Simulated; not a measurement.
# Atoms in ZrCu₅

ZrCu₅ (space group F4̄3m, No. 216), a = 6.828 Å. The picture shows the structure after relaxing cell and atoms with r²SCAN.

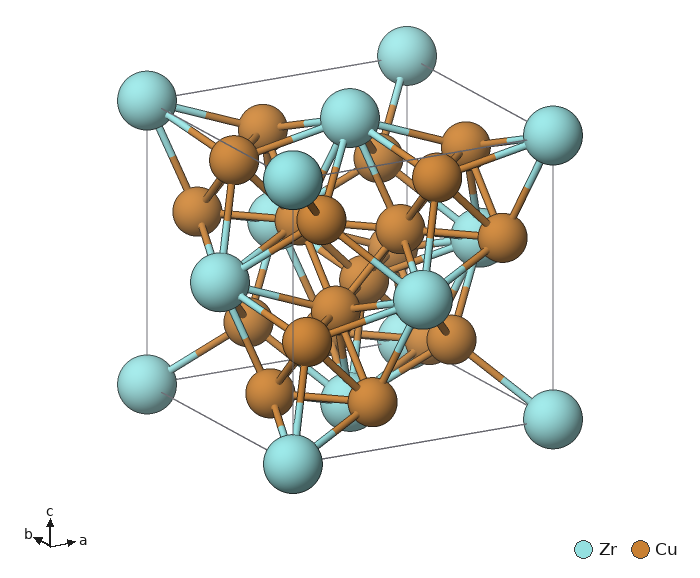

Thin lines mark the conventional cell.

Around each Zr lie 16 Cu, twelve at 2.83 Å and four at 2.96 Å. Of the 20 Cu atoms in the cell, 4 have four Zr neighbours, 2.96 Å away, at the corners of a regular tetrahedron. The other 16 have six Cu and three Zr neighbours, six at 2.40–2.43 Å and three at 2.83 Å.

The conventional cell holds 4 formula units in 318.3 Å³, which makes a density of 8.53 g/cm³. The structure is taken as given: this run doesn't tell whether it is the form that the compound takes at room conditions.

Cost of the run (cell relaxation, r2SCAN, ZrCu5, 6 atoms, k-mesh 10×10×10, cutoff 500 eV): 53 s of wall time on 4 threads of Arm Neoverse V1, shared host.
